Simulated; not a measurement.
# LiH: a jump into a vacancy on the Li sites, part 3 of 4

Aim: for LiH, estimate the barrier for vacancy migration on the Li sites.

DFT PBE, scalar-relativistic, plane waves, PAW. The steps go on from the part before.

## (6) Relaxing the state after the jump

Contents of input.yaml:

```yaml
crystal:
  lattice:
    - [0.0, 4.006948338, -4.006948338]
    - [4.006948338, 4.006948338, 0.0]
    - [4.006948338, 0.0, -4.006948338]
  atoms:
    - { symbol: Li, position: [0.0, 0.0, 0.5] }
    - { symbol: Li, position: [0.5, 0.0, 0.5] }
    - { symbol: Li, position: [0.5, 0.5, 0.5] }
    - { symbol: Li, position: [0.0, 0.0, 1.0] }
    - { symbol: Li, position: [0.0, 0.5, 1.0] }
    - { symbol: Li, position: [0.5, 0.0, 1.0] }
    - { symbol: Li, position: [0.5, 0.5, 1.0] }
    - { symbol: H, position: [0.25, 0.75, 0.25] }
    - { symbol: H, position: [0.25, 0.25, 0.25] }
    - { symbol: H, position: [0.75, 0.75, 0.25] }
    - { symbol: H, position: [0.75, 0.25, 0.25] }
    - { symbol: H, position: [0.25, 0.75, 0.75] }
    - { symbol: H, position: [0.25, 0.25, 0.75] }
    - { symbol: H, position: [0.75, 0.75, 0.75] }
    - { symbol: H, position: [0.75, 0.25, 0.75] }
total_charge: -1
basis:
  ecutwfc: 420
kpoints:
  mp_grid: { grid: [4, 4, 4] }
hamiltonian:
  xc: pbe
scf:
  occupations: { method: gaussian, width: 0.05 }
output:
  forces: true
  stress: true
  eigenvalues: true
  write_density: true
  write_potential: true
  elf: true
  volumetric_format: npy
relax:
  adjacent_minimum: "off"
  f_tol: 0.02
  max_steps: 50
```

Started as:

```console
$ dft run input.yaml --threads 4 --pin off --max-ram 9216MiB --backend cpu --events-out ev --progress --plain --runs-dir out
```

The program printed:

```text
Warning: output.stress: scf.convergence.dr2_threshold = 1e-7 eV (the SCF's general default) is looser than the 1.5e-9 eV advised for a printed stress (1e-10 eV for each atom of the cell: 15). What an SCF threshold leaves in a stress goes as its square root, and in the free energy as the threshold itself, and one threshold admits the most on a small cell: of the crystals measured, under no hybrid functional and no lock of the moments, on runs that ended without the residual-converged pass, on stresses that held no estimate of that error, the worst erred by over 100 MPa in a component at 1e-7 eV an atom and by under 5 at 1e-10. Every solve of this run answers to scf.convergence.dr2_threshold, and the tensor of one is reported: a single SCF on the reported geometry and on this run's grids (its basis.xc_grid and basis.ecutrho_ratio typed), with scf.convergence.dr2_threshold at 1.5e-9 eV or tighter, prints it and tightens no other solve. Else set scf.convergence.dr2_threshold to 1.5e-9 eV or tighter. The threshold is an SCF's pass mark: one that does not reach it within its budget of iterations ends unconverged, or closes short of it on a stop that the run arms, and scf.convergence.dr2_threshold's page says what that costs each kind of run
Warning: RAYON_NUM_THREADS=4 ignored (pool sized by the plan → 4); use --threads N
Engine: dft, aarch64-unknown-linux-gnu
Pseudopotentials: kind: paw
Pseudopotential: Li, paw, valence charge 3, recommended cutoff 420 eV (normal), Li.paw
Pseudopotential: H, paw, valence charge 1, recommended cutoff 420 eV (normal), H.paw
Functional definition: PBE
  parameter kappa = 0.804
  parameter beta = 0.06672455060314922
  exchange = pbe_x(kappa = kappa, mu = beta*pi^2/3)
  correlation = pbe_c(beta = beta)
Crystal: 15 atoms, lattice volume = 128.668 Å³
Basis set: ecut = 420 eV, 2565 PW (Γ), exchange–correlation on 80×80×80 points (8 copies of the dense FFT grid, shifted against one another)
Bands: 30, of which v1, the nominal top of the filled ones, is band 15 counted from 1 (14 counted from 0)
Symmetry: 48 space group operations
Space group: Fm-3m (ITA 225), of the structure as read, at distance tolerance 5.0e-5 Å
k-points: 8 of 64
Non-local potential: Li, projectors of the file, l = 0: 3, l = 1: 2, l = 2: 1
Non-local potential: H, projectors of the file, l = 0: 2, l = 1: 1
PAW form: soft (Blöchl's): semilocal exchange-correlation on the pseudo side does not see the compensation charge
PAW one-centre angular grid: Li, 110 points (default); XC on 64 Gauss nodes
PAW one-centre angular grid: H, 110 points (default); XC on 64 Gauss nodes
Initial density: superposition of atomic densities (neutral atoms scaled as one to the charged cell's electrons: chi_scale 0, normalization atom), corrected by the library's trained network
Initial wavefunctions: pseudopotential atomic-orbital guess
Functional: x = pbe(κ = 0.804, μ = 0.2195149727645171), c = pbe(β = 0.06672455060314922)
SCF iter   1: F=—  HF=-1563.259821 eV  |F-HF|=—  |Δ(HF+E_count)|=         —  Δρ=2.33e-2  dr2=4.69e-1  ethr=1.77e-3  ⟨swp⟩=7.0  Hψ=1265  notcnv=0  defer=11
preconditioner: auto → none  [insulator: Δε(μ)=3.204 eV  Ē_g=10.389 eV  σ=0.050 eV  W_gap=1.00  n_scr=14 (ndim 8)  ℏωp=13.1 eV  f_vac=0.000  D(μ)=0.00/eV (n_scr^D=0)  ε∞_Penn≈2.6]
SCF iter   2: F=—  HF=-1563.079903 eV  |F-HF|=—  |Δ(HF+E_count)|=   1.80e-1  Δρ=1.06e-2  dr2=7.89e-2  ethr=1.56e-3  ⟨swp⟩=2.0  Hψ=356  notcnv=0  defer=62
SCF iter   3: F=—  HF=-1563.058434 eV  |F-HF|=—  |Δ(HF+E_count)|=   2.15e-2  Δρ=1.52e-3  dr2=2.03e-3  ethr=2.63e-4  ⟨swp⟩=3.0  Hψ=350  notcnv=0  defer=65
SCF iter   4: F=—  HF=-1563.058376 eV  |F-HF|=—  |Δ(HF+E_count)|=   5.77e-5  Δρ=1.37e-4  dr2=3.35e-5  ethr=6.77e-6  ⟨swp⟩=2.2  Hψ=227  notcnv=0  defer=65
iter 5 did not close the SCF: its close was put off for the readings that it lacked (scf_convergence_deferred on its scf_iter line)
SCF iter   5: F=-1563.058386 eV  HF=-1563.058385 eV  |F-HF|=1.01e-6  |Δ(HF+E_count)|=   8.85e-6  Δρ=2.76e-5  dr2=5.74e-7  ethr=1.12e-7  ⟨swp⟩=2.1  Hψ=243  notcnv=0  defer=65
SCF iter   6: F=-1563.058386 eV  HF=-1563.058386 eV  |F-HF|=6.65e-8  |Δ(HF+E_count)|=   1.05e-6  Δρ=7.37e-6  dr2=4.07e-8  ethr=1.91e-9  ⟨swp⟩=11.2  Hψ=1555  notcnv=0
SCF 1 converged in 6 iterations: F = -1563.058386 eV  dr2 = 4.07e-8
relax step   1: F+E_penalty+E_count = -1563.05838640 eV  Δ(F+E_penalty+E_count) = +0.000e0 eV  max|allowed force component| = 3.284e-1 eV/Å  Δτ_max = 0.0000 Å  (6 SCF iters, dr2 threshold 1.00e-5 eV, accepted)
Initial density: handed on by an earlier stage of this run
Initial wavefunctions: those handed on with the density
iter 1 solved again at ethr=1.12e-3 eV; its pass at ethr=3.10e-3 eV (dr2=3.36e-1 eV) is discarded
SCF iter   1: F=—  HF=-1563.110807 eV  |F-HF|=—  |Δ(HF+E_count)|=         —  Δρ=1.41e-2  dr2=3.40e-1  ethr=1.12e-3  ⟨swp⟩=1.0  Hψ=969  notcnv=0  defer=49
preconditioner: auto → none  [insulator: Δε(μ)=3.165 eV  Ē_g=10.417 eV  σ=0.050 eV  W_gap=1.00  n_scr=14 (ndim 8)  ℏωp=13.1 eV  f_vac=0.002  D(μ)=0.00/eV (n_scr^D=0)  ε∞_Penn≈2.6]
SCF iter   2: F=—  HF=-1563.001620 eV  |F-HF|=—  |Δ(HF+E_count)|=   1.09e-1  Δρ=4.46e-3  dr2=9.00e-3  ethr=1.12e-3  ⟨swp⟩=2.0  Hψ=289  notcnv=0  defer=49
SCF iter   3: F=—  HF=-1563.004173 eV  |F-HF|=—  |Δ(HF+E_count)|=   2.55e-3  Δρ=1.93e-3  dr2=1.68e-3  ethr=3.00e-5  ⟨swp⟩=1.0  Hψ=239  notcnv=0  defer=63
SCF iter   4: F=—  HF=-1563.005026 eV  |F-HF|=—  |Δ(HF+E_count)|=   8.53e-4  Δρ=8.99e-5  dr2=1.10e-5  ethr=5.61e-6  ⟨swp⟩=1.4  Hψ=211  notcnv=0  defer=65
SCF iter   5: F=-1563.005021 eV  HF=-1563.005021 eV  |F-HF|=4.57e-8  |Δ(HF+E_count)|=   4.84e-6  Δρ=8.63e-6  dr2=4.36e-8  ethr=2.25e-8  ⟨swp⟩=14.1  Hψ=1624  notcnv=0
SCF 2 converged in 5 iterations: F = -1563.005021 eV  dr2 = 4.36e-8
relax step   2: F+E_penalty+E_count = -1563.00502111 eV  Δ(F+E_penalty+E_count) = +5.337e-2 eV  max|allowed force component| = 4.587e-1 eV/Å  Δτ_max = 0.1950 Å  (5 SCF iters, dr2 threshold 6.74e-6 eV, rejected (line search))
SCF iter   1: F=—  HF=-1563.174117 eV  |F-HF|=—  |Δ(HF+E_count)|=         —  Δρ=7.36e-3  dr2=8.94e-2  ethr=2.98e-3  ⟨swp⟩=3.1  Hψ=576  notcnv=0  defer=25
preconditioner: auto → none  [insulator: Δε(μ)=3.020 eV  Ē_g=10.332 eV  σ=0.050 eV  W_gap=1.00  n_scr=14 (ndim 8)  ℏωp=13.1 eV  f_vac=0.000  D(μ)=0.00/eV (n_scr^D=0)  ε∞_Penn≈2.6]
SCF iter   2: F=—  HF=-1563.146013 eV  |F-HF|=—  |Δ(HF+E_count)|=   2.81e-2  Δρ=2.51e-3  dr2=2.82e-3  ethr=2.98e-4  ⟨swp⟩=2.0  Hψ=367  notcnv=0  defer=65
SCF iter   3: F=—  HF=-1563.146746 eV  |F-HF|=—  |Δ(HF+E_count)|=   7.33e-4  Δρ=1.01e-3  dr2=4.48e-4  ethr=9.40e-6  ⟨swp⟩=1.4  Hψ=192  notcnv=0  defer=65
SCF iter   4: F=—  HF=-1563.146960 eV  |F-HF|=—  |Δ(HF+E_count)|=   2.13e-4  Δρ=4.60e-5  dr2=2.54e-6  ethr=1.49e-6  ⟨swp⟩=1.0  Hψ=175  notcnv=0  defer=65
SCF iter   5: F=—  HF=-1563.146923 eV  |F-HF|=—  |Δ(HF+E_count)|=   3.67e-5  Δρ=5.49e-6  dr2=2.26e-8  ethr=3.33e-10  ⟨swp⟩=12.4  Hψ=1437  notcnv=0
SCF iter   6: F=-1563.146923 eV  HF=-1563.146923 eV  |F-HF|=4.39e-10  |Δ(HF+E_count)|=   9.71e-9  Δρ=7.97e-7  dr2=5.14e-10  ethr=7.54e-11  ⟨swp⟩=4.1  Hψ=835  notcnv=0
SCF 3 converged in 6 iterations: F = -1563.146923 eV  dr2 = 5.14e-10
relax step   3: F+E_penalty+E_count = -1563.14692282 eV  Δ(F+E_penalty+E_count) = -8.854e-2 eV  max|allowed force component| = 2.613e-2 eV/Å  Δτ_max = 0.0951 Å  (6 SCF iters, accepted)
SCF iter   1: F=—  HF=-1563.147576 eV  |F-HF|=—  |Δ(HF+E_count)|=         —  Δρ=4.55e-4  dr2=3.38e-4  ethr=1.16e-5  ⟨swp⟩=2.0  Hψ=454  notcnv=0  defer=43
preconditioner: auto → none  [insulator: Δε(μ)=3.041 eV  Ē_g=10.338 eV  σ=0.050 eV  W_gap=1.00  n_scr=14 (ndim 8)  ℏωp=13.1 eV  f_vac=0.000  D(μ)=0.00/eV (n_scr^D=0)  ε∞_Penn≈2.6]
SCF iter   2: F=—  HF=-1563.147466 eV  |F-HF|=—  |Δ(HF+E_count)|=   1.10e-4  Δρ=1.56e-4  dr2=1.07e-5  ethr=1.13e-6  ⟨swp⟩=1.8  Hψ=312  notcnv=0  defer=43
SCF iter   3: F=—  HF=-1563.147435 eV  |F-HF|=—  |Δ(HF+E_count)|=   3.11e-5  Δρ=6.20e-5  dr2=1.66e-6  ethr=3.56e-8  ⟨swp⟩=1.5  Hψ=193  notcnv=0  defer=43
SCF iter   4: F=-1563.147436 eV  HF=-1563.147436 eV  |F-HF|=2.30e-9  |Δ(HF+E_count)|=   8.39e-7  Δρ=1.65e-6  dr2=3.85e-9  ethr=3.33e-10  ⟨swp⟩=9.5  Hψ=1240  notcnv=0
SCF 4 converged in 4 iterations: F = -1563.147436 eV  dr2 = 3.85e-9
relax step   4: F+E_penalty+E_count = -1563.14743603 eV  Δ(F+E_penalty+E_count) = -5.132e-4 eV  max|allowed force component| = 1.287e-3 eV/Å  Δτ_max = 0.0062 Å  (4 SCF iters, accepted)
SCF converged after 4 iterations
Free energy (F): -1563.147436 eV
Harris-Foulkes:  -1563.147436 eV  (|F-HF|=2.30e-9)
Internal energy: -1563.147436 eV  (E = F + TS)
E sigma→0 (E₀):  -1563.147436 eV
Fermi energy:    1.989278 eV
--- Per-component energies (eV) ---
  E_band       = -652.921591
  E_kinetic    = 272.610791
  E_local      = -954.822022  (includes V_loc(G=0)·N_el)
  E_nonlocal   = -220.163676
  E_hartree    = 273.474685
  E_xc         = -157.345156
  E_vxc        = -203.196717  (∫ρ·V_xc dr)
  E_paw        = -151.504471  (= ΣΔE_a)
  E_vpaw       = -94.290033  (= ΣTr[D̂ρ^β])
  E_aug_tail   = -0.009587  (compensation charges beyond the density's cutoff)
  E_ewald      = -625.388002
  E_smearing   = -0.000000  (= −TS)
  E_closure    = 0.000000  (closes the sum)
  E_deformation_potential = -10.841801  (in the stress; not in F)
  Σ components = -1563.147436   (vs F -1563.147436, Δ=0.00e0)
--- Forces (eV/Å), atoms counted from 1 ---
  atom   1  Li     0.00000000    -0.00000000    -0.00000000
  atom   2  Li     0.00000000     0.00000000     0.00000000
  atom   3  Li     0.00000000    -0.00000000    -0.00000000
  atom   4  Li     0.00000000    -0.00000000     0.00000000
  atom   5  Li     0.00000000    -0.00000000     0.00000000
  atom   6  Li     0.00000000    -0.00000000     0.00000000
  atom   7  Li     0.00000000     0.00000000    -0.00000000
  atom   8  H     -0.00000000    -0.00128746     0.00000000
  atom   9  H      0.00128746     0.00000000     0.00000000
  atom  10  H     -0.00000000     0.00000000    -0.00128746
  atom  11  H      0.00000000    -0.00000000    -0.00000000
  atom  12  H     -0.00000000     0.00000000     0.00000000
  atom  13  H     -0.00000000    -0.00000000     0.00128746
  atom  14  H     -0.00128746    -0.00000000     0.00000000
  atom  15  H     -0.00000000     0.00128746     0.00000000
  max |Σ_I F_I| component: 6.51e-19 eV/Å
--- Stress (GPa, compression-positive) ---
       -8.538423       0.000000      -0.000000
       -0.000000      -8.538423       0.000000
       -0.000000       0.000000      -8.538423
  P = ⅓ Tr σ = -8.5384 GPa (-85.384 kbar)
--- Band table (eV; the first three rows and the last of 8) ---
  k-point 0: bands = ["-44.4300", "-44.3984", "-44.3984", "-44.3984", "-44.3844", "-44.3844", "-43.6385", "-5.2588", "-2.8914", "-2.1370", "-2.1370", "-2.1370", "-0.1176", "0.4681", "0.4681", "3.5108", "3.5108", "3.5108", "5.0262", "5.0262", "5.0262", "5.2508", "10.9626", "10.9626", "10.9626", "11.6870", "11.6870", "11.6870", "13.5962", "14.1346"]
  k-point 1: bands = ["-44.4253", "-44.4030", "-44.3964", "-44.3964", "-44.3865", "-44.3865", "-43.6386", "-4.9783", "-3.1380", "-2.3495", "-1.9424", "-1.9424", "-0.7877", "-0.1748", "-0.1748", "4.4981", "4.5309", "4.5309", "5.2645", "5.2645", "5.6451", "6.6543", "9.6796", "9.6796", "9.8510", "11.3805", "11.6007", "11.9009", "11.9009", "12.1397"]
  k-point 2: bands = ["-44.4142", "-44.4140", "-44.3914", "-44.3914", "-44.3914", "-44.3914", "-43.6388", "-4.2578", "-4.0899", "-1.9305", "-1.6351", "-1.5994", "-1.5994", "-0.8259", "-0.8259", "5.4152", "5.4152", "5.4482", "5.7844", "5.7844", "6.9315", "8.7675", "8.9610", "9.4572", "9.4572", "9.5425", "9.5425", "9.8289", "10.4915", "12.4280"]
  k-point 7: bands = ["-44.4096", "-44.4096", "-44.3991", "-44.3989", "-44.3883", "-44.3883", "-43.6388", "-3.5244", "-3.5244", "-3.5098", "-2.9602", "-1.0509", "-1.0509", "-0.9256", "-0.4989", "5.6900", "6.0866", "6.6287", "6.6287", "6.7697", "6.7697", "6.8561", "7.3001", "9.1678", "9.7748", "9.7748", "10.2764", "10.5326", "10.8808", "11.4909"]
--- Relaxed structure (4 steps of the walk, 3 accepted, 0 SCFs on fresh bases) ---
  F+E_penalty+E_count = -1563.14743603 eV   max|allowed force component| = 1.287e-3 eV/Å
  atoms:
    - { symbol: Li, position: [0.0, 0.0, 0.5] }
    - { symbol: Li, position: [0.5, 0.0, 0.5] }
    - { symbol: Li, position: [0.5, 0.5, 0.5] }
    - { symbol: Li, position: [0.0, 0.0, 1.0] }
    - { symbol: Li, position: [0.0, 0.5, 1.0] }
    - { symbol: Li, position: [0.5, 0.0, 1.0] }
    - { symbol: Li, position: [0.5, 0.5, 1.0] }
    - { symbol: H, position: [0.26108279140508495, 0.7610827914050851, 0.23891720859491505] }
    - { symbol: H, position: [0.26108279140508495, 0.23891720859491505, 0.23891720859491508] }
    - { symbol: H, position: [0.7389172085949152, 0.7610827914050848, 0.2389172085949151] }
    - { symbol: H, position: [0.75, 0.25, 0.25] }
    - { symbol: H, position: [0.25, 0.75, 0.75] }
    - { symbol: H, position: [0.26108279140508495, 0.23891720859491505, 0.761082791405085] }
    - { symbol: H, position: [0.738917208594915, 0.7610827914050851, 0.761082791405085] }
    - { symbol: H, position: [0.7389172085949152, 0.23891720859491516, 0.7610827914050848] }
```

Wall time 2.4 s (4 threads of Arm Neoverse V1, shared host); peak memory 0.41 GiB.

The steps of the relaxation:

```csv
step,energy from step 1 (eV/cell),largest force component (eV/Å)
1,0.0000,0.3284
2,0.0534,0.4587
3,-0.0885,0.0261
4,-0.0891,0.0013
```

Step 1 is the start. Step 2 was tried and not accepted.

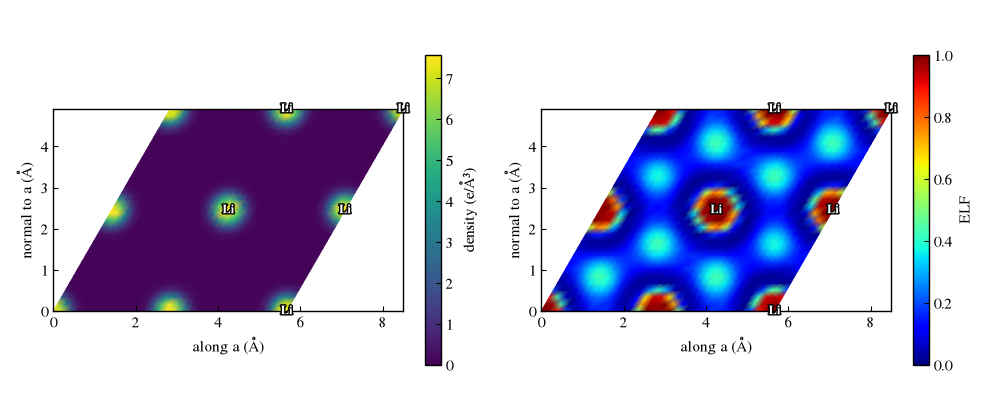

Density (left) and ELF (right) in a lattice plane of the grid's cell (edges 5.67 and 5.67 Å, at 0.000 of the third edge), which holds Li. Only atoms in the plane are labelled; the density scale stops at 7.57 e/Å³. Both are smooth fields of the valence electrons: close to the nuclei they are not physical.

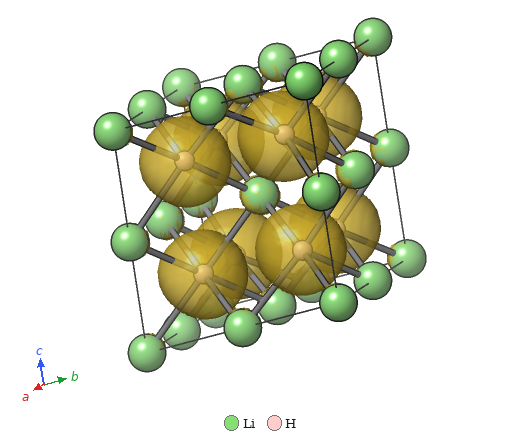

Surface of ELF = 0.85, drawn in one cell.

The highest ELF values outside the cores: 1.00 at H.

(Part 3 of 4 ends here.)
